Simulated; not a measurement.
**NbRu: 5 runs along one coordinate**

System: NbRu (Pm-3m, 2 atoms in the cell).
Method: Kohn-Sham DFT of a periodic cell, PBEsol, all-electron LAPW, scalar-relativistic, no spin polarisation.

The 5 runs differ only in the geometry, by a strain of the cell at fixed fractional positions. Against run 3, the strain is εzz = η. The structure derives from an entry of the Crystallography Open Database.

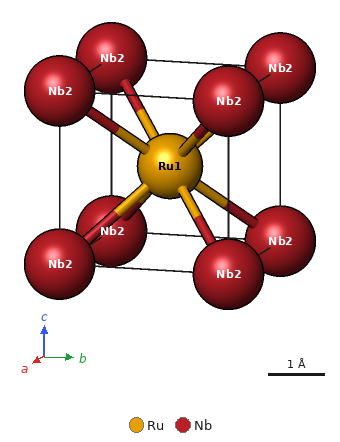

Figure 1. The structure of run 3 (ball-and-stick view of the cell of the calculation, seen slightly off an axis; atoms are numbered from 1 in the order of the input).

### Input of run 3
```yaml
crystal:
  lattice:
    - [3.184, 0.0, 0.0]
    - [0.0, 3.184, 0.0]
    - [0.0, 0.0, 3.184]
  atoms:
    - { symbol: Ru, position: [0.5, 0.5, 0.5] }
    - { symbol: Nb, position: [0.0, 0.0, 0.0] }
kpoints:
  mp_grid: { grid: [8, 8, 8] }
scf:
  occupations: { method: fermi_dirac, width: 0.05 }
hamiltonian:
  xc: pbesol
  pseudopotentials: { kind: all_electron, lapw: { basis_error: 0.001 } }
output:
  forces: true
  stress: true
  eigenvalues: true
```

Command:
```bash
dft run input.yaml --threads 1 --pin off --max-ram 3072MiB --backend cpu --events-out ev --progress --plain --runs-dir out
```

Run 4 differs from it as follows:
```diff
-    - [0.0, 0.0, 3.184]
+    - [0.0, 0.0, 3.24768]
```

### Results, with one run withheld

| run | strain parameter η (%) | free energy per atom, from the lowest run given (meV) | pressure (GPa) |
| --- | --- | --- | --- |
| 1 | −4.0000 | 0.00 | −0.22 |
| 2 | −2.0000 | 11.89 | −5.21 |
| 3 | 0.0000 | 30.12 | −9.63 |
| 4 | 2.0000 | ? | ? |
| 5 | 4.0000 | 74.54 | −17.33 |

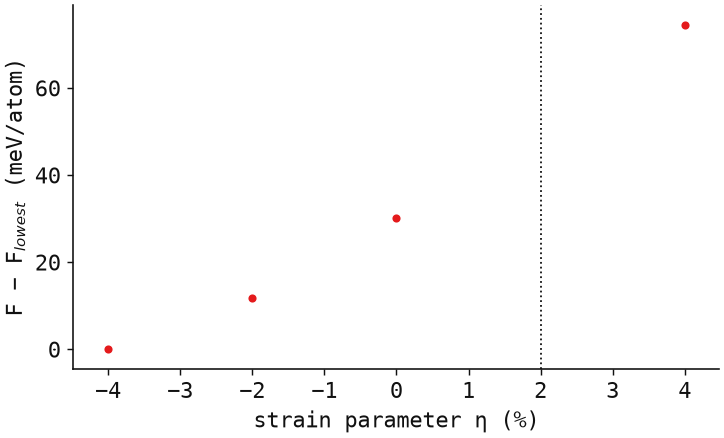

Figure 2. Free energy per atom of the runs given; the dotted line marks run 4.

What should run 4 give?

A quadratic polynomial in the coordinate, fitted to the 4 runs given, misses them by at most 0.80 meV per atom. With x = η + 0.5000, it reads F = 24.952 + 8.8895 x + 0.4783 x² (meV per atom). At run 4 it gives 50.17 meV per atom, and the run itself gives 50.22. The fit has no minimum inside this range.

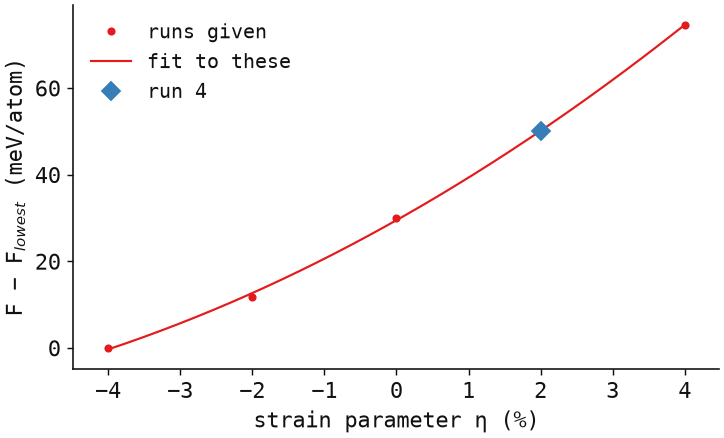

Figure 3. The fit and the withheld run.

### Output, shortened to warnings, some set-up lines, iterations and results (run 4)
```
Basis set: ecut = 243.83969941222253 eV, 265 PW (Γ), exchange–correlation at level 2
Symmetry: 16 space group operations
k-points: 75 of 512
Initial density: superposition of atomic densities (chi_scale 0.1, normalization cell, long waves kept (reshape's long-wave potential 0.00 eV rms))
[...]
SCF iter   1: F=—  HF=-227123.442074 eV  |F-HF|=—  |Δ(HF+E_count)|=         —  Δρ=5.39e-2  dr2=1.01e0  ethr=1.83e-3  ⟨swp⟩=2.0  Hψ=15397  notcnv=0
SCF iter   2: F=—  HF=-227122.340015 eV  |F-HF|=—  |Δ(HF+E_count)|=    1.10e0  Δρ=4.17e-2  dr2=1.11e0  ethr=1.83e-3  ⟨swp⟩=2.0  Hψ=7349  notcnv=0
SCF iter   3: F=—  HF=-227122.824535 eV  |F-HF|=—  |Δ(HF+E_count)|=   4.85e-1  Δρ=5.90e-2  dr2=1.91e0  ethr=1.83e-3  ⟨swp⟩=2.0  Hψ=6825  notcnv=0  recentre
SCF iter   4: F=—  HF=-227122.148812 eV  |F-HF|=—  |Δ(HF+E_count)|=   6.76e-1  Δρ=1.61e-2  dr2=1.42e-1  ethr=1.83e-3  ⟨swp⟩=2.0  Hψ=6825  notcnv=0
SCF iter   5: F=—  HF=-227122.133954 eV  |F-HF|=—  |Δ(HF+E_count)|=         —  Δρ=3.87e-3  dr2=5.20e-3  ethr=9.47e-6  ⟨swp⟩=2.0  Hψ=12613  notcnv=0
SCF iter   6: F=—  HF=-227122.134191 eV  |F-HF|=—  |Δ(HF+E_count)|=   2.37e-4  Δρ=1.78e-3  dr2=1.50e-3  ethr=9.46e-6  ⟨swp⟩=2.0  Hψ=7466  notcnv=0
SCF iter   7: F=—  HF=-227122.134145 eV  |F-HF|=—  |Δ(HF+E_count)|=   4.63e-5  Δρ=8.20e-4  dr2=3.59e-4  ethr=2.73e-6  ⟨swp⟩=2.0  Hψ=7466  notcnv=0
SCF iter   8: F=—  HF=-227122.134101 eV  |F-HF|=—  |Δ(HF+E_count)|=   4.41e-5  Δρ=2.88e-4  dr2=3.86e-5  ethr=6.52e-7  ⟨swp⟩=2.0  Hψ=7466  notcnv=0
SCF iter   9: F=—  HF=-227122.134098 eV  |F-HF|=—  |Δ(HF+E_count)|=   2.72e-6  Δρ=8.44e-5  dr2=4.63e-6  ethr=7.02e-8  ⟨swp⟩=2.0  Hψ=7466  notcnv=0
SCF iter  10: F=—  HF=-227122.134097 eV  |F-HF|=—  |Δ(HF+E_count)|=   7.81e-7  Δρ=1.58e-5  dr2=7.99e-8  ethr=8.41e-9  ⟨swp⟩=2.0  Hψ=7466  notcnv=0
SCF iter  11: F=—  HF=-227122.134097 eV  |F-HF|=—  |Δ(HF+E_count)|=   5.64e-8  Δρ=2.11e-5  dr2=2.91e-7  ethr=1.45e-10  ⟨swp⟩=2.0  Hψ=7466  notcnv=0
SCF iter  12: F=-227122.134097 eV  HF=-227122.134097 eV  |F-HF|=5.15e-9  |Δ(HF+E_count)|=   5.31e-8  Δρ=2.32e-6  dr2=2.79e-9  ethr=1.45e-10  ⟨swp⟩=2.0  Hψ=7466  notcnv=0
SCF 1 converged in 12 iterations: F = -227122.134097 eV  dr2 = 2.79e-9
SCF converged after 12 iterations
Free energy (F): -227122.134097 eV
Harris-Foulkes:  -227122.134097 eV  (|F-HF|=5.15e-9)
Internal energy: -227122.105332 eV  (E = F + TS)
E sigma→0 (E₀):  -227122.119715 eV
Entropy (-TS):   -0.028765 eV (-14.382 meV/atom)
Fermi energy:    21.988442 eV
--- Per-component energies (eV) ---
  E_band       = -6232.148083
  E_kinetic    = 235601.792825
  E_xc         = -6759.097466
  E_electrostatic = -455964.800691  (all electrons and nuclei)
  E_smearing   = -0.028765  (= −TS)
  E_closure    = 0.000000  (closes the sum)
  E_atoms      = -227100.850426  (free atoms, spherical and without spin; not in F)
  Σ components = -227122.134097   (vs F -227122.134097, Δ=0.00e0)
  Basis errors (estimates in eV, not in F): energy 2.4e-4 per atom: plane waves 2.0e-4 (1.0e-4 summed), levels above the bands 1.1e-70, relativity 1.9e-8, radial functions 4.2e-5, core shells 5.0e-7; eigenvalues (radial functions only) 2.9e-6; not estimated: angular momenta, meshes, grids; target …
--- Forces (eV/Å), atoms counted from 1 ---
  atom   1  Ru    -0.00000000     0.00000000     0.00000000
  atom   2  Nb    -0.00000000     0.00000000     0.00000000
  max |Σ_I F_I| component: 1.05e-29 eV/Å
--- Stress (GPa, compression-positive) ---
      -15.149310       0.000000       0.000000
        0.000000     -15.149310       0.000000
        0.000000       0.000000     -10.700054
  P = ⅓ Tr σ = -13.6662 GPa (-136.662 kbar)
```

Timing: 5 timed runs behind this (PBEsol single point; inputs of 2 atoms) needed 7.3 to 15 s of wall time each (median 14 s), on one thread of Intel Xeon 6975P-C (Granite Rapids). The hosts were shared, so the times are rough. The program was a development build.
